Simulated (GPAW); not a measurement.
# Cl K ELNES/XANES of CsCdCl3 (Pm-3m) from DFT

What does one-electron theory with a core hole give for the Cl K edge of CsCdCl3 (Pm-3m)?

Main program and level: GPAW 26.7.0; X-ray absorption from dipole matrix elements to empty bands, plane-wave PAW LDA.

The database entry behind the starting cell is an old determination (1928), so it need not match the best structure at ambient conditions.

**1. The structure**

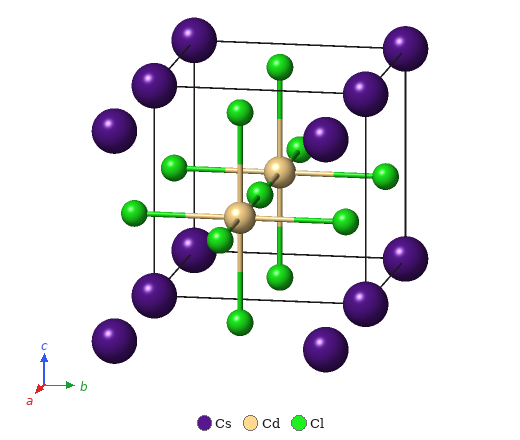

Start, viewed slightly off an axis; caesium purple, cadmium orange, chlorine green. 2×1×1 cells are drawn. Some periodic images of atoms are drawn too.

Structure file:

```cif
data_structure
_symmetry_space_group_name_H-M 'P 1'
_symmetry_Int_Tables_number 1
_cell_length_a 5.2000
_cell_length_b 5.2000
_cell_length_c 5.2000
_cell_angle_alpha 90.000
_cell_angle_beta 90.000
_cell_angle_gamma 90.000
_cell_volume 140.61
loop_
_atom_site_label
_atom_site_type_symbol
_atom_site_fract_x
_atom_site_fract_y
_atom_site_fract_z
_atom_site_occupancy
Cs1 Cs 0.00000 0.00000 0.00000 1
Cd2 Cd 0.50000 0.50000 0.50000 1
Cl3 Cl 0.50000 0.50000 0.00000 1
Cl4 Cl 0.50000 0.00000 0.50000 1
Cl5 Cl 0.00000 0.50000 0.50000 1
```

**2. The field without a hole**

A plain self-consistent run shows whether there is a gap, which decides the set-up of the core-hole run.

scf.py reads:

```python
import numpy as np
from ase import Atoms
from ase.parallel import parprint, paropen
from gpaw import GPAW, PW, FermiDirac, Mixer, MixerDif, setup_paths
from gpaw.test import gen
setup_paths.insert(0, '.')
gen('Cl', name='nch1s', xcname='LDA', corehole=(1, 0, 0), write_xml=True)
from gpaw.mpi import world
world.barrier()

atoms = Atoms('CsCdCl3',
    cell=[[5.2, 0, 0],
     [0, 5.2, 0],
     [0, 0, 5.2]],
    scaled_positions=[[0, 0, 0],
     [0.5, 0.5, 0.5],
     [0.5, 0.5, 0],
     [0.5, 0, 0.5],
     [0, 0.5, 0.5]],
    pbc=True)
atoms.calc = calc = GPAW(legacy_gpaw=True, mode=PW(430, force_complex_dtype=True), xc='LDA', setups={2: 'nch1s'},
    kpts={'size': (5, 5, 5), 'gamma': True}, occupations=FermiDirac(0.05),
    charge=0, mixer=Mixer(0.1, 5, 50), maxiter=150,
    convergence={'density': 0.0001, 'eigenstates': 1e-6}, txt='scf.txt')
energy = atoms.get_potential_energy() + calc.get_reference_energy()
ef = calc.get_fermi_level()
out = dict(energy=energy, fermi=ef, forces=atoms.get_forces().tolist())
parprint(f'all-electron energy {energy:.4f} eV, Fermi level {ef:.4f} eV')
ev = np.array([[calc.get_eigenvalues(k, s) for k in range(len(calc.get_ibz_k_points()))] for s in range(calc.get_number_of_spins())])
out['homo'], out['lumo'], out['counts'] = ev[ev < ef].max(), ev[ev > ef].min(), sorted(set((ev < ef).sum((0, 2)).tolist()))
out['filled'] = (ev[:, 0] < ef).sum(1).tolist()
import json
with paropen('out.json', 'w') as f:
    json.dump(out, f)
```

The run is started by

```bash
$ OMP_NUM_THREADS=1 mpirun -n 4 gpaw python scf.py
```

Numbers of over 12 decimals in the logs are rounded to 6 here.

Output:

```text
Input parameters:
  convergence: {density: 0.0001,
                eigenstates: 1e-06}
  kpts: {gamma: True,
         size: (5, 5, 5)}
  maxiter: 150
  mixer: {backend: pulay,
          beta: 0.1,
          method: separate,
          nmaxold: 5,
          weight: 50}
  mode: {ecut: 430.0,
         force_complex_dtype: True,
         name: pw}
  occupations: {fixmagmom: False,
                name: fermi-dirac,
                width: 0.05}
  setups: {2: nch1s}

Initialize ...

[... PAW data sets ...]

Reference energy: -401227.620821  # eV

Spin-paired calculation

[... convergence settings ...]
Symmetries present (total): 16
  [... symmetry matrices ...]

125 k-points: 5 x 5 x 5 Monkhorst-Pack grid
18 k-points in the irreducible part of the Brillouin zone
       k-points in crystal coordinates                weights
   0:     0.00000000    0.00000000    0.00000000          1/125
   1:     0.00000000    0.00000000    0.20000000          2/125
   2:     0.00000000    0.00000000    0.40000000          2/125
   3:     0.20000000    0.00000000    0.00000000          4/125
   4:     0.20000000    0.00000000    0.20000000          8/125
   5:     0.20000000    0.00000000    0.40000000          8/125
   6:     0.20000000    0.20000000    0.00000000          4/125
   7:     0.20000000    0.20000000    0.20000000          8/125
   8:     0.20000000    0.20000000    0.40000000          8/125
   9:     0.40000000    0.00000000    0.00000000          4/125
          ...
  17:     0.40000000    0.40000000    0.40000000          8/125

Wave functions: Plane wave expansion
  Cutoff energy: 430.000 eV
  Number of coefficients (min, max): 2834, 2897
  Pulay-stress correction: 0.000000 eV/Ang^3 (de/decut=0.000000)
  Using FFTW library
  Wavefunction extrapolation:
    Improved wavefunction reuse through dual PAW basis

Occupation numbers: Fermi-Dirac:
  width: 0.0500  # eV

Eigensolver
   Davidson(niter=2)

Densities:
  Coarse grid: 25*25*25 grid
  Fine grid: 50*50*50 grid
  Total Charge: 0.000000

Density mixing:
  Method: separate
  Backend: pulay
  Linear mixing parameter: 0.1
  old densities: 5
  Width of damping distribution: 1.1
  Damping of long wavelength oscillations: 50

[... Hamiltonian set-up ...]
Number of atoms: 5
Number of atomic orbitals: 26
Number of bands in calculation: 26
Number of valence electrons: 42
Bands to converge: occupied

... initialized

Initializing position-dependent things.

Density initialized from atomic densities
Creating initial wave functions:
  26 bands from LCAO basis set

Positions:
   0 Cs     0.000000    0.000000    0.000000    ( 0.0000,  0.0000,  0.0000)
   1 Cd     2.600000    2.600000    2.600000    ( 0.0000,  0.0000,  0.0000)
   2 Cl     2.600000    2.600000    0.000000    ( 0.0000,  0.0000,  0.0000)
   3 Cl     2.600000    0.000000    2.600000    ( 0.0000,  0.0000,  0.0000)
   4 Cl     0.000000    2.600000    2.600000    ( 0.0000,  0.0000,  0.0000)

Unit cell:
           periodic     x           y           z      points  spacing
  1. axis:    yes    5.200000    0.000000    0.000000    25     0.2080
  2. axis:    yes    0.000000    5.200000    0.000000    25     0.2080
  3. axis:    yes    0.000000    0.000000    5.200000    25     0.2080

  Lengths:   5.200000   5.200000   5.200000
  Angles:   90.000000  90.000000  90.000000

Effective grid spacing dv^(1/3) = 0.2080

iter:   1   -17.719523
iter:   2   -17.423569   -1.52  -1.26
iter:   3   -16.897708   -1.29  -1.34
iter:   4   -16.882924   -2.12  -1.65
iter:   5   -16.855383   -2.75  -1.81
iter:   6   -16.851938   -3.56  -2.51
iter:   7   -16.852108c  -4.08  -2.65
iter:   8   -16.851489c  -4.09  -2.87
iter:   9   -16.851336c  -5.25  -3.13
iter:  10   -16.851341c  -6.44c -3.43
iter:  11   -16.851337c  -6.39c -3.40
iter:  12   -16.851346c  -6.11c -3.46
iter:  13   -16.851318c  -5.58  -3.57
iter:  14   -16.851318c  -7.01c -4.03c

Converged after 14 iterations.

Dipole moment: (0.000000, -0.000000, -0.000000) |e|*Ang

Energy contributions relative to reference atoms: (reference = -401227.620821)

Kinetic:        +24.268184
Potential:      -22.096534
External:        +0.000000
XC:             -19.016518
Entropy (-ST):   -0.000000
Local:           -0.006450
SIC:             +0.000000
--------------------------
Free energy:    -16.851318
Extrapolated:   -16.851318

Showing only first 2 kpts
 Kpt  Band  Eigenvalues  Occupancy
  0    19      1.42935    2.00000
  0    20      1.42935    2.00000
  0    21      3.52788    0.00000
  0    22      7.58411    0.00000

  1    19      1.36538    2.00000
  1    20      1.36538    2.00000
  1    21      4.34642    0.00000
  1    22      8.05376    0.00000

Fermi level: 2.78974

Gap: 1.664 eV
Transition (v -> c):
  (s=0, k=11, n=20, [0.40, 0.00, 0.40]) -> (s=0, k=0, n=21, [0.00, 0.00, 0.00])
Direct/indirect transitions are different
Direct gap: 2.099 eV
Transition at: (s=0, k=0, n=20, [0.00, 0.00, 0.00])

Forces in eV/Ang:
  0 Cs    0.00000    0.00000    0.00000
  1 Cd    0.00000    0.00000    0.00000
  2 Cl    0.00000    0.00000    0.00000
  3 Cl    0.00000    0.00000    0.00000
  4 Cl    0.00000    0.00000    0.00000
Scalar-relativistic atomic LDA calculation for Cl (Chlorine, Z=17)
Core hole in 1s state (1s occupation: 2.0)
450 radial gridpoints.
|------------------------------------------------|
|------------------------------------------------|
[... the atom generator's iteration count ...]

Energy contributions:
-------------------------
Kinetic:     +461.711596
XC:           -26.712365
Potential:   -895.068763
-------------------------
Total:       -460.069532

state      eigenvalue         ekin         rmax
-----------------------------------------------
1s^2.0 :  -100.742161   137.761138        0.060
2s^2.0 :    -9.249220    21.499282        0.363
2p^6.0 :    -7.042117    20.643037        0.301
3s^2.0 :    -0.760282     3.449200        1.278
3p^5.0 :    -0.319739     2.486826        1.424
-----------------------------------------------
(units: Bohr and Hartree)

Generating PAW setup
Kinetic energy of the core from tauc = 443.785911
Cutoffs:
rc(s)=1.500
rc(p)=1.500
rc(d)=1.500
rc(vbar)=1.350
rc(comp)=1.500
rc(nct)=1.500

Kinetic energy of the core states: 442.379064
Charge: 0.0
Core electrons: 10.0
Valence electrons: 7.0
Pseudo-core charge: 0.174518
Shape function alpha=4.444
Pseudo-electron charge 7.502891
state    eigenvalue         norm
--------------------------------
3s(2) :    -0.760282     1.143215
*s    :     0.239718
3p(5) :    -0.319739     1.008389
*p    :     0.680261
*d    :     0.000000
--------------------------------

Diagonalizing with gridspacing h=0.050

state   all-electron     PAW
-------------------------------
3s:      -0.760282    -0.760987
3p:      -0.319739    -0.320416
*d:                    0.046341
*f:                    0.076040
-------------------------------
all-electron energy -401244.4721 eV, Fermi level 2.7897 eV
```

Wall time 8.2 s (4 MPI ranks of Intel Xeon Platinum 8375C at 2.90GHz (Ice Lake), shared host); peak memory 0.2 GiB; 32 s of CPU time.

The mesh shows a gap of 1.66 eV, so the hole is first treated in a charged cell, without the excited electron.

**3. Spectrum without a core hole, Cl atom 3**

Without a hole the spectrum is the empty density of states of the right symmetry on the absorber, weighted by matrix elements. It needs only the small cell and serves as the baseline. The data set with a hole of occupation 0 only carries the core orbital.

The absorber has 2 Cd at 2.60 Å (linear, site symmetry 4/mmm).

xas.py reads:

```python
import numpy as np
from ase import Atoms
from ase.parallel import parprint, paropen
from gpaw import GPAW, PW, FermiDirac, Mixer, MixerDif, setup_paths
from gpaw.test import gen
setup_paths.insert(0, '.')
gen('Cl', name='nch1s', xcname='LDA', corehole=(1, 0, 0), write_xml=True)
from gpaw.mpi import world
world.barrier()

atoms = Atoms('CsCdCl3',
    cell=[[5.2, 0, 0],
     [0, 5.2, 0],
     [0, 0, 5.2]],
    scaled_positions=[[0, 0, 0],
     [0.5, 0.5, 0.5],
     [0.5, 0.5, 0],
     [0.5, 0, 0.5],
     [0, 0.5, 0.5]],
    pbc=True)
atoms.calc = calc = GPAW(legacy_gpaw=True, mode=PW(430, force_complex_dtype=True), xc='LDA', setups={2: 'nch1s'},
    kpts={'size': (5, 5, 5), 'gamma': True}, occupations=FermiDirac(0.02),
    charge=0, mixer=Mixer(0.1, 5, 50), maxiter=150,
    convergence={'density': 0.0001, 'eigenstates': 1e-6}, txt='scf.txt')
energy = atoms.get_potential_energy() + calc.get_reference_energy()
ef = calc.get_fermi_level()
out = dict(energy=energy, fermi=ef, forces=atoms.get_forces().tolist())
parprint(f'all-electron energy {energy:.4f} eV, Fermi level {ef:.4f} eV')
ev = np.array([[calc.get_eigenvalues(k, s) for k in range(len(calc.get_ibz_k_points()))] for s in range(calc.get_number_of_spins())])
out['homo'], out['lumo'], out['counts'] = ev[ev < ef].max(), ev[ev > ef].min(), sorted(set((ev < ef).sum((0, 2)).tolist()))
out['filled'] = (ev[:, 0] < ef).sum(1).tolist()

from ase.units import Ha
from gpaw.xas import dipole_matrix_elements
nb = int(calc.get_number_of_electrons() / 2) + 87
top, nb = nb, nb + 8 + nb // 12
nscf = calc.fixed_density(kpts={'size': (4, 4, 4), 'gamma': True}, nbands=nb,
    convergence={'bands': top, 'eigenstates': 5e-3}, maxiter=60, txt='nscf.txt')
cell = atoms.cell.array
ops = [cell.T @ U.T @ np.linalg.inv(cell.T) for U in nscf.wfs.kd.symmetry.op_scc]
filled = [21]  # bands filled in the ground state, by spin
E = np.arange(-25, 34, 0.1)
fwhm = np.interp(E, [4, 25], [0.9, 3.5])
Y, X, zero, highest = 0, 0, 1e9, 1e9
for spin in range(nscf.get_number_of_spins()):
    wfs = nscf.wfs
    mine = wfs.bd.get_slice()  # this rank's bands
    A = dipole_matrix_elements(wfs.setups[2])
    eps = np.zeros((wfs.kd.nibzkpts, nb))
    d = np.zeros((3, A.shape[1], wfs.kd.nibzkpts, nb), complex)
    for kpt in wfs.kpt_u:
        if kpt.s == spin and 2 in kpt.P_ani:
            eps[kpt.k, mine] = kpt.eps_n * Ha
            d[:, :, kpt.k, mine] = (kpt.weight * wfs.nspins / 2) ** 0.5 * np.inner(A, kpt.P_ani[2])
    world.sum(eps)
    world.sum(d)
    T = np.einsum('amkn,bmkn->abkn', d, d.conj()).real
    T = sum(np.einsum('ai,ijkn,bj->abkn', R, T, R) for R in ops) / len(ops)
    empty = np.ones_like(eps, bool) & (np.arange(nb) >= filled[spin])
    zero, highest = min(zero, eps[empty].min()), min(highest, eps[:, top - 1].min())
    lines = [(eps, T, empty)] if spin == 0 else lines + [(eps, T, empty)]
for eps, T, empty in lines:
    f = np.einsum('aakn->akn', T).reshape(3, -1)
    x = eps.ravel() - zero
    w = np.interp(x, E, fwhm) / 2.35482
    g = np.exp(-0.5 * ((E[:, None] - x) / w) ** 2) / (w * (2 * np.pi) ** 0.5)
    Y = Y + (f * empty.ravel()) @ g.T
    X = X + (f * ~empty.ravel()) @ g.T
out.update(E=E.round(2).tolist(), xas=Y.tolist(), xes=X.tolist(), zero=zero, valid=highest - zero, nk=len(eps), nb=nb)
for i in range(0, len(E), 10):
    parprint(f'{E[i]:7.2f}', *(f'{v:10.3e}' for v in Y[:, i]))
import json
with paropen('out.json', 'w') as f:
    json.dump(out, f)
```

The run is started by

```bash
$ OMP_NUM_THREADS=1 mpirun -n 4 gpaw python xas.py
```

Output:

```text
Input parameters:
  convergence: {density: 0.0001,
                eigenstates: 1e-06}
  kpts: {gamma: True,
         size: (5, 5, 5)}
  maxiter: 150
  mixer: {backend: pulay,
          beta: 0.1,
          method: separate,
          nmaxold: 5,
          weight: 50}
  mode: {ecut: 430.0,
         force_complex_dtype: True,
         name: pw}
  occupations: {fixmagmom: False,
                name: fermi-dirac,
[...]
*p    :     0.680261
*d    :     0.000000
--------------------------------

Diagonalizing with gridspacing h=0.050

state   all-electron     PAW
-------------------------------
3s:      -0.760282    -0.760987
3p:      -0.319739    -0.320416
*d:                    0.046341
*f:                    0.076040
-------------------------------
all-electron energy -401244.4721 eV, Fermi level 3.1120 eV
[...]
32.00  2.520e-06  2.520e-06  3.383e-06
  33.00  2.656e-06  2.656e-06  3.276e-06
[key lines of the parts left out:]
Converged after 14 iterations.
Dipole moment: (0.000000, 0.000000, 0.000000) |e|*Ang
Free energy:    -16.851318
Fermi level: 3.11200
```

Run time: 23 s. Hardware: 4 MPI ranks; peak memory 0.27 GiB.

The Cl K spectrum, Cl atom 3, no core hole (energy from the lowest empty level; intensity scaled to a mean of 1 over the first 20 eV):

```
E (eV)  intensity
  -2.0       0.00
  -0.5       0.00
   1.0       0.12
   2.5       0.42
   4.0       0.43
   5.5       1.14
   7.0       2.25
   8.5       1.74
  10.0       1.47
  11.5       0.64
  13.0       0.71
  14.5       0.74
  16.0       0.78
  17.5       1.13
  19.0       1.31
  20.5       1.14
  22.0       1.01
  23.5       1.07
  25.0       1.06
  26.5       1.06
  28.0       1.04
  29.5       1.09
  31.0       1.32
```

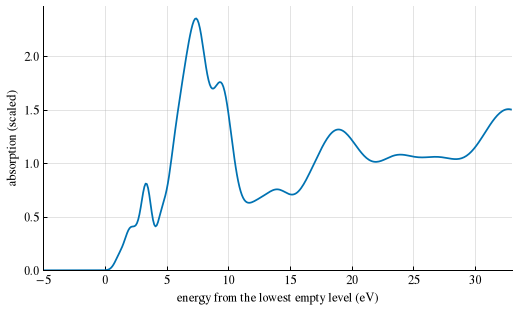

The Cl K edge, Cl atom 3, no core hole: main maxima at 7.4, 9.3 and 18.9 eV.

Main maxima below 24 eV (height): 3.3 eV (0.81), 7.4 eV (2.35), 9.3 eV (1.76), 13.9 eV (0.76) and 18.9 eV (1.32). A K edge sees empty p states on the absorber.

The same matrix elements for filled bands give the Cl K emission of Cl atom 3 (ground-state approximation; energy from the lowest empty level, largest value 1):

```
E (eV)  emission
 -24.0      0.00
 -22.5      0.00
 -21.0      0.00
 -19.5      0.00
 -18.0      0.00
 -16.5      0.00
 -15.0      0.00
 -13.5      0.00
 -12.0      0.00
 -10.5      0.00
  -9.0      0.01
  -7.5      0.01
  -6.0      0.05
  -4.5      0.15
  -3.0      0.71
  -1.5      0.30
   0.0      0.00
   1.5      0.00
   3.0      0.00
```

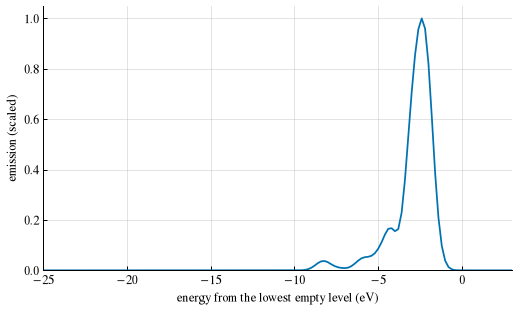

X-ray emission from the filled bands.

Emission maxima: -2.4 eV (1.00).

**4. Supercell without a hole, the energy reference**

The photon energy needs a difference of total energies, so the cell and mesh of the coming hole run are first run without a hole.

Changes to scf.py since step 2:

```diff
@@ -10,14 +10,19 @@
 
-atoms = Atoms('CsCdCl3',
-    cell=[[5.2, 0, 0],
-     [0, 5.2, 0],
-     [0, 0, 5.2]],
+atoms = Atoms('Cs2Cd2Cl6',
+    cell=[[5.2, 0, 5.2],
+     [0, 5.2, 5.2],
+     [-5.2, 0, 5.2]],
     scaled_positions=[[0, 0, 0],
-     [0.5, 0.5, 0.5],
+     [0.5, 0, 0.5],
+     [0.25, 0.5, 0.75],
+     [0.75, 0.5, 0.25],
+     [0, 0.5, 0.5],
      [0.5, 0.5, 0],
-     [0.5, 0, 0.5],
-     [0, 0.5, 0.5]],
+     [0.5, 0, 0],
+     [0, 0, 0.5],
+     [0, 0.5, 0],
+     [0.5, 0.5, 0.5]],
     pbc=True)
-atoms.calc = calc = GPAW(legacy_gpaw=True, mode=PW(430, force_complex_dtype=True), xc='LDA', setups={2: 'nch1s'},
-    kpts={'size': (5, 5, 5), 'gamma': True}, occupations=FermiDirac(0.05),
+atoms.calc = calc = GPAW(legacy_gpaw=True, mode=PW(430, force_complex_dtype=True), xc='LDA', setups={4: 'nch1s'},
+    kpts={'size': (3, 3, 3), 'gamma': True}, occupations=FermiDirac(0.02),
     charge=0, mixer=Mixer(0.1, 5, 50), maxiter=150,
```

The run is started by

```bash
$ OMP_NUM_THREADS=1 mpirun -n 4 gpaw python scf.py
```

Output:

```text
Input parameters:
  convergence: {density: 0.0001,
                eigenstates: 1e-06}
  kpts: {gamma: True,
         size: (3, 3, 3)}
  maxiter: 150
  mixer: {backend: pulay,
          beta: 0.1,
          method: separate,
          nmaxold: 5,
          weight: 50}
  mode: {ecut: 430.0,
         force_complex_dtype: True,
         name: pw}
  occupations: {fixmagmom: False,
                name: fermi-dirac,
[...]
3s(2) :    -0.760282     1.143215
*s    :     0.239718
3p(5) :    -0.319739     1.008389
*p    :     0.680261
*d    :     0.000000
--------------------------------

Diagonalizing with gridspacing h=0.050

state   all-electron     PAW
-------------------------------
3s:      -0.760282    -0.760987
3p:      -0.319739    -0.320416
*d:                    0.046341
*f:                    0.076040
-------------------------------
all-electron energy -802488.9397 eV, Fermi level 3.0866 eV
[key lines of the parts left out:]
Converged after 15 iterations.
Dipole moment: (0.000000, -0.000000, -0.000000) |e|*Ang
Free energy:    -33.698108
Fermi level: 3.08663
```

Wall time 20 s (4 MPI ranks); peak memory 0.27 GiB.

Reference energy: -802488.940 eV with the cores included.

[end of part 1 of 2]

[Banner, clock and machine lines of the logs are left out without a mark of their own.]

[Logs are printed without paths, hosts, clocks, repeated set-up lines and the standing remarks that a program may print on its own settings, such as how far it seeks lower states.]

[Hosts, paths, dates, database ids (printed as entryN), source tags and the programs' standing remarks are cut or masked in the printed files.]

[Lists of maxima count a maximum above −3 eV only where it reaches 4 % of the highest in the window and stands out from its surroundings by 2 % of it (1.5 % where it reaches 55 %); shoulders and weaker maxima are passed over, and of the rest the first, up to two pre-edge ones and the few strongest are named.]
